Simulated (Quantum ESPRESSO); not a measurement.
# InTe (Fm-3m): the In K absorption edge, part 2 of 2

What does one-electron theory with a core hole give for the In K edge of InTe (Fm-3m)?

Quantum ESPRESSO 7.5; X-ray absorption near-edge structure, plane-wave PAW PBEsol, one-electron final states by a Lanczos continued fraction.

So far. Step 2 (The field without a hole): The mesh shows no gap, so the system is treated as a metal and the core electron is put at the Fermi level (neutral cell). Step 3 (Spectrum without a core hole, In atom 2): Main maxima below 30 eV (height): 5.8 eV (1.12) and 26.8 eV (1.23). A K edge sees empty p states on the absorber.

### Step 6. Supercell with XCH, In atom 2

Level of this step: plane-wave PAW DFT, PBEsol, scalar-relativistic, self-consistent field (Quantum ESPRESSO).

The holes are 6.2 Å apart. The excited electron is kept in the cell, where it fills the lowest empty states and screens the hole.

Input file scf.in:

```
&control
   calculation='scf', prefix='x', pseudo_dir='../pp', outdir='tmp', tprnfor=.true.
/
&system
   ibrav=0, nat=8, ntyp=3, nbnd=48
   ecutwfc=41, ecutrho=240
   occupations='smearing', smearing='mv', degauss=0.015
/
&electrons
   conv_thr=8.0e-08, electron_maxstep=120
   mixing_beta=0.5
/
ATOMIC_SPECIES
Te 1.0 Te.pbesol-n-kjpaw.UPF
In0 1.0 In.pbesol-dn-kjpaw-1sch.UPF
In 1.0 In.pbesol-dn-kjpaw.UPF
CELL_PARAMETERS angstrom
  0.00000000 -6.16000000 0.00000000
  -6.16000000 0.00000000 0.00000000
  0.00000000 0.00000000 -6.16000000
ATOMIC_POSITIONS crystal
Te   0.50000000 0.50000000 0.50000000
Te   0.00000000 0.50000000 0.00000000
Te   0.50000000 0.00000000 0.00000000
Te   0.00000000 0.00000000 0.50000000
In0  0.00000000 0.00000000 0.00000000
In   0.50000000 0.00000000 0.50000000
In   0.00000000 0.50000000 0.50000000
In   0.50000000 0.50000000 0.00000000
K_POINTS automatic
4 4 4 0 0 0
```

Run with:

```sh
$ OMP_NUM_THREADS=1 mpirun --oversubscribe --bind-to none -np 4 pw.x -nk 4 -in scf.in > scf.out
```

Output:

```text
     [... banner and references ...]
[banner, memory and clock lines left out]
using ibrav=0 with symmetry is DISCOURAGED, use correct ibrav instead

     G-vector sticks info

     bravais-lattice index     =            0
     lattice parameter (alat)  =      11.6407  a.u.
     unit-cell volume          =    1577.3887 (a.u.)^3
     number of atoms/cell      =            8
     number of atomic types    =            3
     number of electrons       =        77.00
     number of Kohn-Sham states=           48
     kinetic-energy cutoff     =      41.0000  Ry
     charge density cutoff     =     240.0000  Ry
     scf convergence threshold =      8.0E-08
     mixing beta               =       0.5000
     number of iterations used =            8  plain     mixing
     Exchange-correlation= SLA  PW   PSX  PSC
                           (   1   4  10   8   0   0   0)

     celldm(1)=  11.640713  celldm(2)=   0.000000  celldm(3)=   0.000000
     celldm(4)=   0.000000  celldm(5)=   0.000000  celldm(6)=   0.000000

     crystal axes: (cart. coord. in units of alat)
               a(1) = (   0.000000  -1.000000   0.000000 )
               a(2) = (  -1.000000   0.000000   0.000000 )
               a(3) = (   0.000000   0.000000  -1.000000 )

     reciprocal axes: (cart. coord. in units 2 pi/alat)
               b(1) = ( -0.000000 -1.000000 -0.000000 )
               b(2) = ( -1.000000 -0.000000 -0.000000 )
               b(3) = ( -0.000000 -0.000000 -1.000000 )

     PseudoPot. #1 for Te:     Pseudo is Projector augmented-wave + core cor, Zval =  6.0

     PseudoPot. #2 for In:     Pseudo is Projector augmented-wave + core cor, Zval = 14.0

[...]
Davidson diagonalization with overlap
     ethr =  1.56E-09,  avg # of iterations =  2.0

     End of self-consistent calculation

          k =-0.0000-0.0000-0.0000 (  6979 PWs)   bands (ev):

   -13.3399 -13.3399 -13.3178 -13.3178 -13.3178  -6.5375  -6.4602  -6.4602
    -6.3316  -6.3316  -6.3257  -6.3257  -6.3257  -6.3197  -6.2947  -6.2947
    -6.2947  -6.2711  -6.2711  -6.2711  -4.4466  -2.6434  -2.6434  -2.6098
     2.5996   2.8712   2.8712   2.8712   4.2464   4.2464   4.7927   4.7927
     4.7927   5.0125   5.0125   5.0125   5.8110   6.6048   6.6048   6.6048
    10.8561  10.8561  10.8561  13.0595  13.0595  13.0595  13.7005  13.7005

     [... bands of 9 further k-points ...]

     the Fermi energy is     8.4147 ev

!    total energy              =   -3038.66275420 Ry
     total all-electron energy =    -99305.222558 Ry
     estimated scf accuracy    <       0.00000005 Ry
     smearing contrib. (-TS)   =      -0.00240343 Ry
     internal energy E=F+TS    =   -3038.66035077 Ry

     The total energy is F=E-TS. E is the sum of the following terms:
     one-electron contribution =    -199.50537903 Ry
     hartree contribution      =     159.04013164 Ry
     xc contribution           =    -251.48705329 Ry
     ewald contribution        =    -392.99145640 Ry
     one-center paw contrib.   =   -2353.71659369 Ry

     convergence has been achieved in   8 iterations

     Forces acting on atoms (cartesian axes, Ry/au):

     atom    1 type  1   force =    -0.00000000   -0.00000000   -0.00000000
     atom    2 type  1   force =    -0.00000000   -0.00000000   -0.00000000
     atom    3 type  1   force =    -0.00000000   -0.00000000   -0.00000000
[...]
atom    7 type  3   force =    -0.00000000   -0.00000000   -0.00000000
     atom    8 type  3   force =    -0.00000000   -0.00000000   -0.00000000

     Total force =     0.000000     Total SCF correction =     0.000000

     XML data file, charge density, pseudopotentials, collected wavefunctions
```

It took 53 s on 4 MPI ranks of Arm Neoverse N1, shared host; peak memory 0.22 GiB; 3.5 min of CPU time.

Energy with the hole: -1351116.384 eV, cores included.

### Step 7. Spectrum with XCH, In atom 2

The Lanczos recursion gives the spectrum without computing empty bands; each polarisation needs a run of its own on the full k mesh. xe0 is set between filled and empty states, and states below it are cut, here at the Fermi level, which holds the excited electron. The file of filecore holds the core orbital, taken from the hole-free data set.

Input file xspectra.in:

```
&input_xspectra
   calculation='xanes_dipole', edge='K'
   prefix='x', outdir='tmp', xiabs=2, xe0=8.4147
   xonly_plot=.false., x_save_file='xanes.sav'
   xniter=3000, xcheck_conv=20, xerror=0.005
   xcoordcrys=.false., xepsilon(1)=1, xepsilon(2)=0, xepsilon(3)=0
/
&plot
   xnepoint=501, xemin=-10, xemax=70, terminator=.true., cut_occ_states=.true.
   xgamma=0.4
/
&pseudos
   filecore='../In.wfc'
/
&cut_occ
   cut_desmooth=0.1, cut_stepl=0.05, cut_stepu=0.05, cut_ierror=1e-5
/
4 4 4 0 0 0
```

Run with:

```sh
$ OMP_NUM_THREADS=1 mpirun --oversubscribe --bind-to none -np 4 xspectra.x -nk 4 -in xspectra.in > xspectra.out
```

Output:

```text
     [... banner and references ...]
Reading input_file

     calculation: xanes_dipole

     xepsilon  [cartesian coordinates]:   1.000000   0.000000   0.000000

     xonly_plot: FALSE
        => complete calculation: Lanczos + spectrum plot

     filecore (core-wavefunction file): ../In.wfc

     main plot parameters:
        cut_occ_states: TRUE
        gamma_mode:  constant
        -> using xgamma [eV]:  0.40
        xemin [eV]: -10.00
        xemax [eV]:  70.00
        xnepoint:  501
        xe0 [eV]:   8.414700 (energy zero read in input file)

     WARNING: variable ef_r is obsolete

                      Reading SCF save directory: x.save

     tmp/x.save/

     Exchange-correlation= PBESOL
                           (   1   4  10   8   0   0   0)

     G-vector sticks info

                           Getting the Fermi energy

     From SCF save directory:
        ehomo [eV]:    8.7410 (highest occupied level)
        elumo [eV]:    9.0760 (lowest occupied level)
        ef    [eV]:    8.7410

     -> ef (in eV) will be written in x_save_file

                           Energy zero of the spectrum

     -> ef will NOT be used as energy zero of the spectrum
       (because xe0 read in input file)

     G-vector sticks info

     bravais-lattice index     =            0
     lattice parameter (alat)  =      11.6407  a.u.
     unit-cell volume          =    1577.3887 (a.u.)^3
     number of atoms/cell      =            8
     number of atomic types    =            3
     number of electrons       =        77.00
     number of Kohn-Sham states=           48
     kinetic-energy cutoff     =      41.0000  Ry
     charge density cutoff     =     240.0000  Ry
     Exchange-correlation= PBESOL
                           (   1   4  10   8   0   0   0)

     celldm(1)=  11.640713  celldm(2)=   0.000000  celldm(3)=   0.000000
     celldm(4)=   0.000000  celldm(5)=   0.000000  celldm(6)=   0.000000

     crystal axes: (cart. coord. in units of alat)
               a(1) = (   0.000000  -1.000000   0.000000 )
               a(2) = (  -1.000000   0.000000   0.000000 )
               a(3) = (   0.000000   0.000000  -1.000000 )

     reciprocal axes: (cart. coord. in units 2 pi/alat)
               b(1) = ( -0.000000 -1.000000 -0.000000 )
               b(2) = ( -1.000000 -0.000000 -0.000000 )
               b(3) = ( -0.000000 -0.000000 -1.000000 )

     PseudoPot. #1 for Te:     Pseudo is Projector augmented-wave + core cor, Zval =  6.0

     PseudoPot. #2 for In:     Pseudo is Projector augmented-wave + core cor, Zval = 14.0

     PseudoPot. #3 for In:     Pseudo is Projector augmented-wave + core cor, Zval = 13.0

     atomic species   valence    mass     pseudopotential
     Te                6.00     1.00000     Te( 1.00)
     In0              14.00     1.00000     In( 1.00)
     In               13.00     1.00000     In( 1.00)

     48 Sym. Ops., with inversion, found

   Cartesian axes

     site n.     atom                  positions (alat units)
         1        Te     tau(   1) = (  -0.5000000  -0.5000000  -0.5000000  )
         2        Te     tau(   2) = (  -0.5000000   0.0000000   0.0000000  )
         3        Te     tau(   3) = (   0.0000000  -0.5000000   0.0000000  )
         4        Te     tau(   4) = (   0.0000000   0.0000000  -0.5000000  )
         5        In0    tau(   5) = (   0.0000000   0.0000000   0.0000000  )
         6        In     tau(   6) = (   0.0000000  -0.5000000  -0.5000000  )
         7        In     tau(   7) = (  -0.5000000   0.0000000  -0.5000000  )
         8        In     tau(   8) = (  -0.5000000  -0.5000000   0.0000000  )

     number of k points=    64  Marzari-Vanderbilt smearing, width (Ry)=  0.0150
                       cart. coord. in units 2pi/alat
        k(    1) = (  -0.0000000  -0.0000000  -0.0000000), wk =   0.0312500
        k(    2) = (  -0.0000000  -0.0000000  -0.2500000), wk =   0.0312500
        k(    3) = (  -0.0000000  -0.0000000  -0.5000000), wk =   0.0312500
        k(    4) = (  -0.0000000  -0.0000000  -0.7500000), wk =   0.0312500
        k(    5) = (  -0.2500000  -0.0000000  -0.0000000), wk =   0.0312500
[...]
k(   62) = (  -0.7500000  -0.7500000  -0.2500000), wk =   0.0312500
        k(   63) = (  -0.7500000  -0.7500000  -0.5000000), wk =   0.0312500
        k(   64) = (  -0.7500000  -0.7500000  -0.7500000), wk =   0.0312500

     Dense  grid:    98985 G-vectors     FFT dimensions: (  60,  60,  60)

     Smooth grid:    55803 G-vectors     FFT dimensions: (  48,  48,  48)

     The potential is recalculated from file :
     tmp/x.save/charge-density

     Starting wfcs are   52 atomic wfcs
     Checking if some PAW data can be deallocated...

               Reading core wavefunction file for the absorbing atom

     ../In.wfc successfully read

                              Attributing the PAW radii
                     for the absorbing atom [units: Bohr radius]

        PAW proj 1: r_paw(l= 0)= 3.00  (1.5*r_cut)
        PAW proj 2: r_paw(l= 0)= 3.00  (1.5*r_cut)
        PAW proj 3: r_paw(l= 1)= 3.75  (1.5*r_cut)
        PAW proj 4: r_paw(l= 1)= 3.75  (1.5*r_cut)
        PAW proj 5: r_paw(l= 2)= 2.55  (1.5*r_cut)
        PAW proj 6: r_paw(l= 2)= 2.55  (1.5*r_cut)

        NB: The calculation will not necessary use all these r_paw values.
            - For a edge in the electric-dipole approximation,
              only the r_paw(l=1) values are used.
            - For a K edge in the electric-quadrupole approximation,
              only the r_paw(l=2) values are used.

            - For a L2 or L3 edge in the electric-quadrupole approximation,

              all projectors (s, p and d) are used.

                          Starting XANES calculation
                     in the electric dipole approximation

     Method of calculation based on the Lanczos recursion algorithm
        - STEP 1: Construction of a kpoint-dependent Lanczos basis,
          in which the Hamiltonian is tridiagonal (each 'iter'
          corresponds to the calculation of one more Lanczos vector)
        - STEP 2: Calculation of the cross-section as a continued fraction
          averaged over the k-points.

     ... Begin STEP 1 ...

        Radial transition matrix element(s) used in the calculation of the
        initial vector of the Lanczos basis (|tilde{phi}_abs> normalized)
        | For PAW proj. (l=1) #1: radial matrix element =   0.001075649
        | For PAW proj. (l=1) #2: radial matrix element =   0.001532649

NB: the    16 k-point are not all listed below because npool=  4
        |-------------------------------------------------------------
        ! k-point #     1:  (-0.0000, -0.0000, -0.0000),  0.0312,   1
        |-------------------------------------------------------------
 okvan= T
        |   Norm of the initial Lanczos vector: 0.18408423E-02
        |   Estimated error at iter     20:   1.01205740
        |   Estimated error at iter     40:   0.43407748
        |   Estimated error at iter     60:   0.36597355
        |   Estimated error at iter     80:   0.28518180
        |   Estimated error at iter    100:   0.29327581
[...]
!   => CONVERGED at iter    240 with error=  0.00306609
        |-------------------------------------------------------------
        ! k-point #     2:  (-0.0000, -0.0000, -0.2500),  0.0312,   1
        |-------------------------------------------------------------
 okvan= T
        |   Norm of the initial Lanczos vector: 0.18408424E-02
[...]
!   => CONVERGED at iter    480 with error=  0.00265479
        |-------------------------------------------------------------
     [... 13 further k-points ...]
        ! k-point #    16:  (-0.7500, -0.0000, -0.7500),  0.0312,   1
        |-------------------------------------------------------------
 okvan= T
        |   Norm of the initial Lanczos vector: 0.18408424E-02
[...]
|   Estimated error at iter    460:   0.00671975
        |   Estimated error at iter    480:   0.00508619
        |   Estimated error at iter    500:   0.00593886
        !   => CONVERGED at iter    520 with error=  0.00439190

     Results of STEP 1 successfully written in x_save_file
     x_save_file name:
     ->  xanes.sav
     x_save_file version:  2

     ... End STEP 1 ...

     ... Begin STEP 2 ...

     The spectrum is calculated using the following parameters:
        xe0 [eV]:    8.4147
        the occupied states are elimintate from the spectrum
        xemin [eV]: -10.00
        xemax [eV]:  70.00
        xnepoint:  501
        constant broadening parameter [eV]:    0.400
        Core level energy [eV]: -0.2794E+05
         (from electron binding energy of neutral atoms in X-ray data booklet)

     Cross-section successfully written in xanes.dat

     ... End STEP 2 ...

                                END JOB XSpectra
```

Run time: 1.7 min. Hardware: 4 MPI ranks; peak memory 0.17 GiB.

The In K spectrum, In atom 2, excited-electron core hole (neutral cell) (energy from the energy zero of the input (xe0, at the border of filled and empty states); intensity scaled to a mean of 1 over the first 20 eV; folded afterwards to Lorentzian half width 3.96 eV; the points at xe0, where the cut of filled states can leave a spike, are interpolated):

```
E (eV)  intensity
  -2.0       0.56
  -0.5       0.76
   1.0       0.99
   2.5       1.16
   4.0       1.22
   5.5       1.18
   7.0       1.09
   8.5       1.01
  10.0       0.96
  11.5       0.94
  13.0       0.91
  14.5       0.90
  16.0       0.90
  17.5       0.90
  19.0       0.90
  20.5       0.93
  22.0       0.96
  23.5       1.00
  25.0       1.01
  26.5       1.00
  28.0       0.96
  29.5       0.92
  31.0       0.89
```

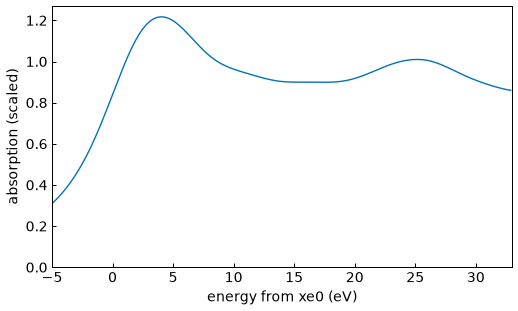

The In K edge, In atom 2, excited-electron core hole (neutral cell): main maxima at 4.1 and 25.2 eV.

Main maxima below 30 eV (height): 4.1 eV (1.22) and 25.2 eV (1.01). 

### Step 8. Spectrum with XCH, other settings, In atom 2

A test of how far the spectrum depends on this setting.

Changed against the first core-hole run: k mesh from sound to coarse.

Changes to xspectra.in since step 7:

```diff
@@ -17,2 +17,2 @@
 /
-4 4 4 0 0 0
+3 3 3 0 0 0
```

Output:

```text
     [... banner and references ...]
Reading input_file

     calculation: xanes_dipole

     xepsilon  [cartesian coordinates]:   1.000000   0.000000   0.000000

     xonly_plot: FALSE
        => complete calculation: Lanczos + spectrum plot

     filecore (core-wavefunction file): ../In.wfc

     main plot parameters:
        cut_occ_states: TRUE
        gamma_mode:  constant
        -> using xgamma [eV]:  0.40
        xemin [eV]: -10.00
        xemax [eV]:  70.00
        xnepoint:  501
        xe0 [eV]:   8.414700 (energy zero read in input file)

[...]
x_save_file name:
     ->  xanes.sav
     x_save_file version:  2

     ... End STEP 1 ...

     ... Begin STEP 2 ...

     The spectrum is calculated using the following parameters:
        xe0 [eV]:    8.4147
        the occupied states are elimintate from the spectrum
        xemin [eV]: -10.00
        xemax [eV]:  70.00
        xnepoint:  501
        constant broadening parameter [eV]:    0.400
        Core level energy [eV]: -0.2794E+05
         (from electron binding energy of neutral atoms in X-ray data booklet)

     Cross-section successfully written in xanes.dat

     ... End STEP 2 ...

                                END JOB XSpectra
```

It took 50 s on 4 MPI ranks; peak memory 0.17 GiB.

These settings depart from the first run's and aren't meant as converged.

The scaled spectrum changes by 1 % r.m.s. The highest intensity below 24 eV stays at 4.1 eV.

```
E (eV)  first run  this run
  -2.0       0.56      0.55
  -0.5       0.76      0.76
   1.0       0.99      1.00
   2.5       1.16      1.16
   4.0       1.22      1.21
   5.5       1.18      1.18
   7.0       1.09      1.09
   8.5       1.01      1.01
  10.0       0.96      0.95
  11.5       0.94      0.93
  13.0       0.91      0.92
  14.5       0.90      0.90
  16.0       0.90      0.89
  17.5       0.90      0.89
  19.0       0.90      0.91
  20.5       0.93      0.94
  22.0       0.96      0.96
  23.5       1.00      0.98
  25.0       1.01      1.00
  26.5       1.00      1.00
  28.0       0.96      0.97
  29.5       0.92      0.92
  31.0       0.89      0.88
```

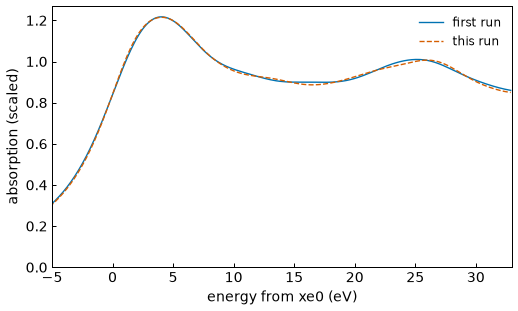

This run beside the first core-hole run.

### Step 9. What the core hole does

Both curves are counted from their own zero, so only the shift of weight within the empty states shows.

```
E (eV)  no hole   XCH
  -2.0     0.42  0.56
  -1.0     0.51  0.69
   0.0     0.62  0.84
   1.0     0.75  0.99
   2.0     0.88  1.11
   3.0     0.98  1.19
   4.0     1.06  1.22
   5.0     1.10  1.20
   6.0     1.12  1.15
   7.0     1.10  1.09
   8.0     1.08  1.03
   9.0     1.05  0.99
  10.0     1.03  0.96
  11.0     1.01  0.94
  12.0     1.00  0.93
  13.0     0.99  0.91
  14.0     0.98  0.90
  15.0     0.99  0.90
  16.0     1.00  0.90
  17.0     1.01  0.90
  18.0     1.02  0.90
  19.0     1.03  0.90
  20.0     1.04  0.92
  21.0     1.06  0.94
  22.0     1.10  0.96
  23.0     1.13  0.99
  24.0     1.17  1.00
  25.0     1.20  1.01
  26.0     1.22  1.01
  27.0     1.23  0.99
  28.0     1.22  0.96
  29.0     1.20  0.93
  30.0     1.17  0.91
  31.0     1.15  0.89
  32.0     1.13  0.87
```

With each curve scaled to its own mean, the area from −2 to 6 eV with the hole is 8.1 against 6.7, and the centre of weight from −1 to 20 eV moves by -0.7 eV: the hole pulls the absorber's empty states down.

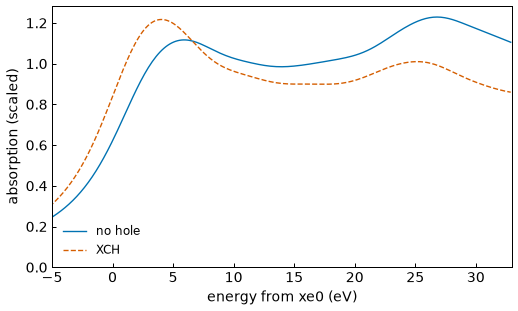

The In K edge with and without the core hole, each from its own zero; the highest intensity below 24 eV lies at 4.1 eV with the hole.

### Step 10. Runs not followed above

These runs aren't followed: redraws of a spectrum that repeat one shown, runs with a planted fault or a state judged unsound, or a program's part that gave no sound spectrum.

| program | step | status | elapsed |
| --- | --- | --- | --- |
| Quantum ESPRESSO | no core hole, redrawn | converged | 6.3 s |
| Quantum ESPRESSO | spectrum with XCH, redrawn | converged | 1.7 s |
| Quantum ESPRESSO | spectrum with XCH, redrawn | converged | 1.7 s |

### Step 11. Results

```json
{
 "absorber and edge": "In K, atom 2 of the ground-state input (counted from 1)",
 "surroundings": "6 Te at 3.08 Å (octahedral, site symmetry m-3m)",
 "highest intensity below 24 eV": "4.1 eV above the zero, height 1.22"
}
```

In words: The In K edge of atom 2, with 6 Te at 3.08 Å (octahedral, site symmetry m-3m), has its highest intensity of the first 24 eV at 4.1 eV above the zero, 1.2 times the mean level of the first 20 eV (Lorentzian half width 3.96 eV (not a setting of the program: the run's 0.4 eV curve was folded afterwards with a further Lorentzian)). With each curve scaled to its own mean, the area from −2 to 6 eV with the hole is 8.1 against 6.7, and the centre of weight from −1 to 20 eV moves by -0.7 eV: the hole pulls the absorber's empty states down. The primitive cell holds an odd number of electrons, so a spin-paired run has to come out metallic; that is right for a metal, but some such compounds are magnetic or distorted insulators. The holes are only 6.2 Å apart, so the shape is probably not converged with cell size; no larger cell was run here. The structure is a published determination, not relaxed.

[Banner, clock and machine lines of the logs are left out without a mark of their own.]

[Logs are printed without paths, hosts, clocks, repeated set-up lines and the standing remarks that a program may print on its own settings, such as how far it seeks lower states.]

[Hosts, paths, dates, database ids (printed as entryN), source tags and the programs' standing remarks are cut or masked in the printed files.]

[Lists of maxima count a maximum above −3 eV only where it reaches 4 % of the highest in the window and stands out from its surroundings by 2 % of it (1.5 % where it reaches 55 %); shoulders and weaker maxima are passed over, and of the rest the first, up to two pre-edge ones and the few strongest are named.]
